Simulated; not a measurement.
# Energy along a hop: V_F in CaAlF₅

An F vacancy in CaAlF₅ (C2/c), in a supercell of 56 atoms with charge +1. A path for an F atom between two relaxed sites was found by the nudged elastic band method with five images, the highest of which climbs to the saddle (r²SCAN). Points are images; the line only guides the eye.

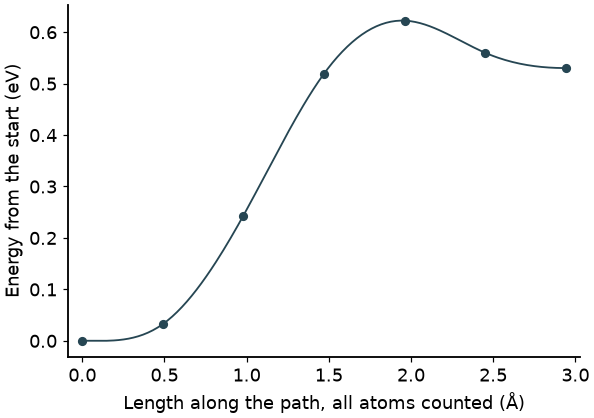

The barrier is 0.62 eV forwards and 0.09 eV back; the end lies 0.53 eV above the start. At the highest image the moving F atom is 1.72 Å from its nearest neighbour, an Al atom, against 1.82 Å at the start. With an assumed attempt frequency of 10¹³ per second, that means about 5.9 × 10⁷ hops per second at 600 K. Charged cells stand in a uniform background. The host's structure is taken as given; whether CaAlF₅ has it at room conditions isn't tested.

Unless a measurement is named, the values are calculated.

Cost of the run (nudged elastic band, r2SCAN, Ca8Al8F39, 55 atoms, charge +1, k-mesh 1×1×1, cutoff 500 eV): 4.8 min of wall time on 4 threads of Intel Xeon 6975P-C (Granite Rapids), shared host.
